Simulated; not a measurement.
# SiC (F-43m): Mg_i (void), q = +2, part 2 of 2

Wanted: the geometry of Mg_i (void) at charge +2 in SiC (F-43m), and the states that it brings. We take a cell of 54 host atoms with 1 Mg put in.

Plane-wave PAW DFT, r2SCAN; relaxation and single points of a defect supercell at fixed charge in a uniform background.

So far: The structure; Relaxation, r2SCAN.

## Step 3: Single point

Level of this step: plane-wave PAW DFT, r2SCAN; single point of a charged defect supercell on the structure relaxed with r2SCAN; PAW set soft_1.

This run also reports how far each state near the gap is spread.

qp2.point/input.yaml reads:

```yaml
crystal:
  checkpoint: "../qp2.relax.run"
  host: checkpoint
total_charge: 2
basis:
  ecutwfc: 500
  xc_grid: 2
hamiltonian:
  xc: r2scan
  pseudopotentials: { kind: paw, paw: { folder: soft_1 } }
kpoints:
  mp_grid: { grid: [2, 2, 2], shift: [0.5, 0.5, 0.5] }
scf:
  occupations: { method: fixed }
  max_iter: 80
output:
  forces: true
  eigenvalues: true
  charged_corrections:
    epsilon: 7.06
    static_epsilon: 10.43
    defect_position: [0.25, 0.25, 0.916667]
  eigenstates: { localisation: true }
  populations: true
  band_densities: [{ bands: [v1, v1] }, { bands: [c1, c1] }]
  write_density: true
  write_potential: true
  volumetric_format: npy
  elf: true
checkpoint:
  read: "../qp2.relax.run"
  write: "../qp2.point.run"
  compress: false
  write_wavefunctions: false
  write_every: 100000
```

Started as:

```console
dft run input.yaml --threads 4 --pin off --max-ram 7536MiB --backend cpu --events-out ev --progress --plain --runs-dir out
```

Numbers of over 12 decimals in the logs are rounded to 6 here.

Log:

```text
[...]
crystal.checkpoint: the structure is that of <dir>, a `relax` run, at its step 5: its result, under r2scan at a charge of 2 e; 55 atoms read, 0 with a starting moment; crystal.structure_sha256 for this input is
[...]
Crystal: 55 atoms, lattice volume = 558.142 Å³
Basis set: ecut = 500 eV, 14163 PW (Γ), exchange–correlation on 144×144×144 points (8 copies of the dense FFT grid, shifted against one another)
Bands: 167, of which v1, the nominal top of the filled ones, is band 112 counted from 1 (111 counted from 0)
Symmetry: 1 space group operations
[...]
k-points: 4 of 8 (time reversal used)
[...]
SCF iter   1: F=—  HF=-26007.407256 eV  |F-HF|=—  |Δ(HF+E_count)|=         —  Δρ=6.92e-7  dr2=2.45e-9  dr2_τ=1.37e-10  ethr=3.46e-12  ⟨swp⟩=3.0  Hψ=1571  notcnv=0
[...]
SCF iter   2: F=-26007.407256 eV  HF=-26007.407256 eV  |F-HF|=6.00e-10  |Δ(HF+E_count)|=  9.82e-10  Δρ=4.34e-7  dr2=9.29e-10  dr2_τ=1.85e-11  ethr=1.09e-12  ⟨swp⟩=7.0  Hψ=3147  notcnv=0
SCF 1 converged in 2 iterations: F = -26007.407256 eV  dr2 = 9.29e-10
[...]
SCF converged after 2 iterations
Free energy (F): -26007.407256 eV
[...]
Internal energy: -26007.407256 eV  (E = F + TS)
E sigma→0 (E₀):  -26007.407256 eV
Fermi energy:    9.583540 eV
[...]
--- Forces (eV/Å), atoms counted from 1 ---
  atom   1  Si    -0.00167731    -0.00106156    -0.00368540
  atom   2  C      0.00145900     0.00060761     0.00283070
  [... 4 atoms left out ...]
  atom   7  Si    -0.00159044    -0.00565770    -0.00314586
  atom   8  C     -0.00010006     0.00294193     0.00190725
  [... 3 atoms left out ...]
  atom  12  C      0.00194409     0.00461112     0.00367226
  [... 6 atoms left out ...]
  atom  19  Si    -0.00395375    -0.00267562     0.00138728
  atom  20  C      0.00039108    -0.00099515     0.00209271
  [... 3 atoms left out ...]
  atom  24  C      0.00488385     0.00029844     0.00166449
  atom  25  Si     0.00128052     0.00372843     0.00216056
  [... 3 atoms left out ...]
  atom  29  Si    -0.00405871    -0.00255928    -0.00622798
  atom  30  C      0.00321644     0.00202099     0.00115642
  [... 24 atoms left out ...]
  atom  55  Mg    -0.00316943    -0.00276023    -0.00167774
  max |Σ_I F_I| component: 3.10e-3 eV/Å
--- Charged-cell corrections in eV (Makov–Payne, q = +2.000 e, ε = 7.060 of the electrons, 10.430 with the ions) ---
[...]
E_corr1          = +1.430985  (monopole, q²α_M/2εL)
  F Makov-Payne    = n/a  (the rows are of the electrons' constant alone; dft place-levels tells what screens the charge)
[...]
--- Band table (eV) ---
[...]
[... further k-points left out ...]
--- Löwdin populations: 55 sites ---
  site symbol       q [e]
     0     Si      2.9316
     1      C      5.0003
  [... 4 atoms left out ...]
     6     Si      3.0584
     7      C      5.0004
  [... 3 atoms left out ...]
    11      C      5.0003
  [... 6 atoms left out ...]
    18     Si      3.0584
    19      C      5.0005
  [... 3 atoms left out ...]
    23      C      5.0003
    24     Si      3.0592
  [... 3 atoms left out ...]
    28     Si      3.0585
    29      C      5.0005
  [... 24 atoms left out ...]
    54     Mg      8.2454
  spilling = 0.010039 (of n_electrons = 224.000000)
--- Band densities, each state counted as filled ---
  window                                       electrons  max residual (eV)  cut levels
  bands: [v1, v1]                               2.000000             3.2e-9           1
  bands: [c1, c1]                               2.000000             9.0e-5           1
```

Run time: 28 s. Hardware: 4 threads of Arm Neoverse V1, shared host; peak memory 2.4 GiB.

States next to the filling edge at the first k-point, on the run's own zero (eigenstates.tsv). The participation number counts the atoms that a state is spread over, of 55; bands count from 0.

| spin | band | energy (eV) | occupation | participation | largest share on | share |
| --- | --- | --- | --- | --- | --- | --- |
| both | 106 | 8.838 | 2.00 | 35.9 | C10 | 0.04 |
| both | 107 | 8.950 | 2.00 | 35.2 | C6 | 0.06 |
| both | 108 | 9.032 | 2.00 | 40.5 | C6 | 0.04 |
| both | 109 | 9.032 | 2.00 | 40.5 | C6 | 0.04 |
| both | 110 | 9.583 | 2.00 | 37.1 | C42 | 0.05 |
| both | 111 | 9.584 | 2.00 | 37.1 | C18 | 0.05 |
| both | 112 | 12.340 | 0.00 | 46.9 | Si29 | 0.04 |
| both | 113 | 12.340 | 0.00 | 46.9 | Si19 | 0.04 |
| both | 114 | 12.587 | 0.00 | 49.3 | Si27 | 0.03 |
| both | 115 | 13.082 | 0.00 | 42.1 | Si19 | 0.05 |
| both | 116 | 13.082 | 0.00 | 42.1 | Si29 | 0.05 |

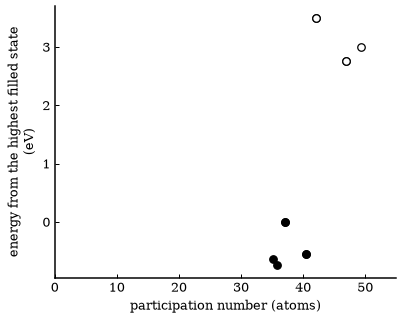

States next to the filling edge at the first k-point: energy against spread. Filled marks are occupied, open marks empty.

Under r2SCAN at the first k-point of a 2×2×2 shifted mesh, the highest filled state is spread over 37 of 55 atoms, and the lowest empty one, 2.76 eV above it, is spread over 47 of 55 atoms.

Valence electrons by atom (Löwdin), nearest atoms first, with the excess over far atoms of the same element, which can also hold differences between inequivalent host sites (the log counts sites from 0):

| atom | distance from the centre (Å) | electrons | excess |
| --- | --- | --- | --- |
| Mg55 | 0.01 | 8.245 | - |
| Si25 | 2.12 | 3.059 | 0.152 |
| Si29 | 2.13 | 3.058 | 0.152 |
| Si19 | 2.13 | 3.058 | 0.152 |
| Si7 | 2.13 | 3.058 | 0.152 |
| C30 | 2.17 | 5.000 | 0.043 |
| C20 | 2.17 | 5.001 | 0.043 |
| C8 | 2.17 | 5.000 | 0.043 |

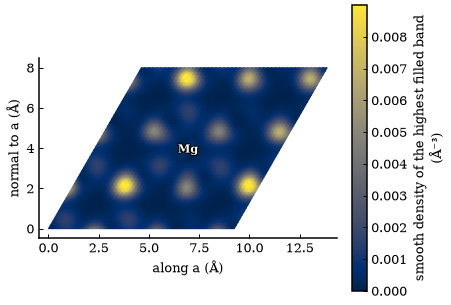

Smooth density of the highest filled band in the ac plane at fractional y = 0.250, through the centre, with atoms of Mg within 0.45 Å of it.

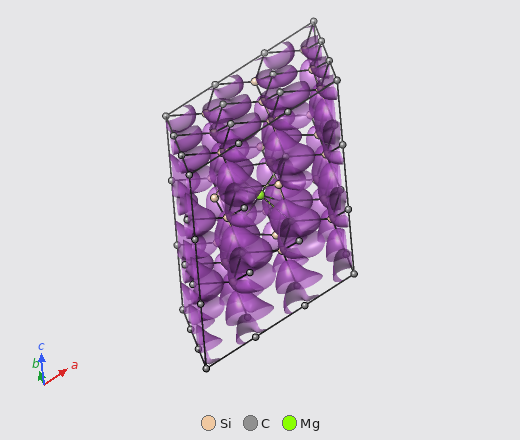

Surface of smooth density of the highest filled band = 0.0059 Å⁻³, which holds about 70 % of the integral of its size. Bonds to atoms that aren't drawn are left out.

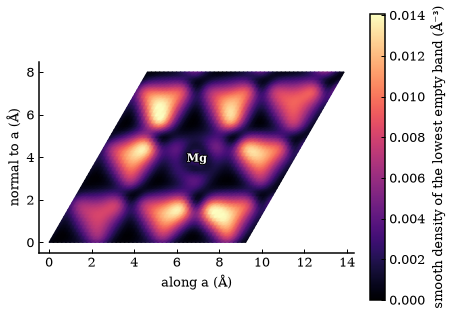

Smooth density of the lowest empty band in the ac plane at fractional y = 0.250, through the centre, with atoms of Mg within 0.45 Å of it.

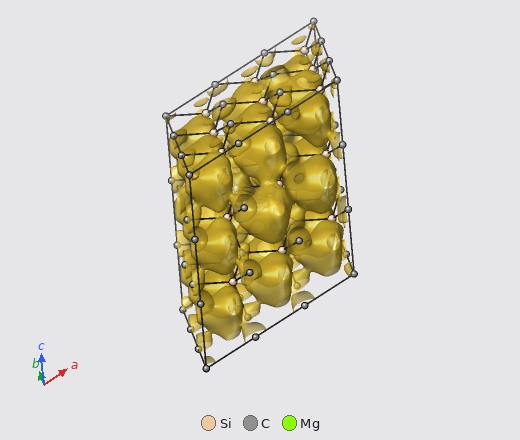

Surface of smooth density of the lowest empty band = 0.0036 Å⁻³, which holds about 70 % of the integral of its size. Bonds to atoms that aren't drawn are left out.

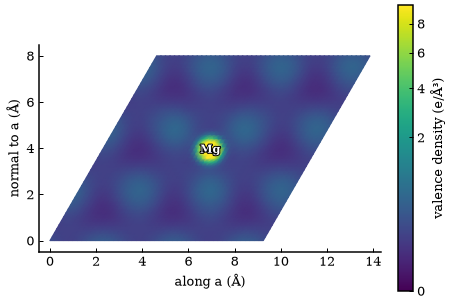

Valence density in the ac plane at fractional y = 0.250, through the centre, with atoms of Mg within 0.45 Å of it. It is the smooth field of the valence electrons, not physical close to the nuclei. The colour scale is stretched toward low values.

From the caveats of place-levels on the r2SCAN run of this state at a 2×2×2 shifted mesh, each cut to its opening words:

- charge +2: how wide its charge is, is not read beside other atoms or cores, and a band state would take no correction
- charge +2: its alignment with the host at atomic sites is doubtful: the mean over the far sites moves by -0.2138 eV from their farther parts to their nearer, more than [...]

## Step 4: Summary of results

```yaml
charge: +2
total_moment: none, the run has no spin polarisation
energy_gained_in_the_first_finished_relaxation_of_this_state_as_set_up: 7.81 eV, from the start as set up
largest_displacement_from_the_places_given_at_the_start: 0.24 Å
neighbours_of_mg55: Si 2.13, Si 2.13, Si 2.13, Si 2.13, C 2.17, C 2.17, C 2.18, C 2.18, C 2.18, C 2.18 Å
correction_by_place_levels_image_charge_and_alignment_r2scan: 1.45 eV
highest_filled_state_at_the_first_k_point: spread over 37 of 55 atoms
lowest_empty_state_at_the_first_k_point: 2.76 eV above it, spread over 47 of 55 atoms
```

In words: At charge +2 the cell relaxes by 7.81 eV from its start (a figure that depends in part on that start) in its first finished relaxation; after the last one (r2SCAN) atoms stand up to 0.24 Å from the places given at the start; at the first k-point the highest filled state is spread over 37 of 55 atoms and the lowest empty one lies 2.76 eV above it. place-levels (r2SCAN) holds charge +2 at 0 μB, and puts (+2/+1) at 1.61 eV above the valence top, with a gap of 1.71 eV. The energy fell by 7.805 eV from the randomly displaced start; against the sites as typed, Si25 ends farthest off, by 0.24 Å, once the mean shift is taken out. Keep in mind: r2SCAN makes the gap too small and tends to spread out bound carriers.

[Logs are printed without paths, hosts, clocks, repeated set-up lines and the standing remarks that a program may print on its own settings, such as how far it seeks lower states.]

[Hosts, paths, dates, database ids (printed as entryN), source tags and the programs' standing remarks are cut or masked in the printed files.]

[A defect's name tells the site on which it was built; relaxed atoms can leave that site.]

[For some hosts the program warned that the k-mesh of the response run may be too coarse for force constants and the static dielectric constant; such warnings are not shown here.]
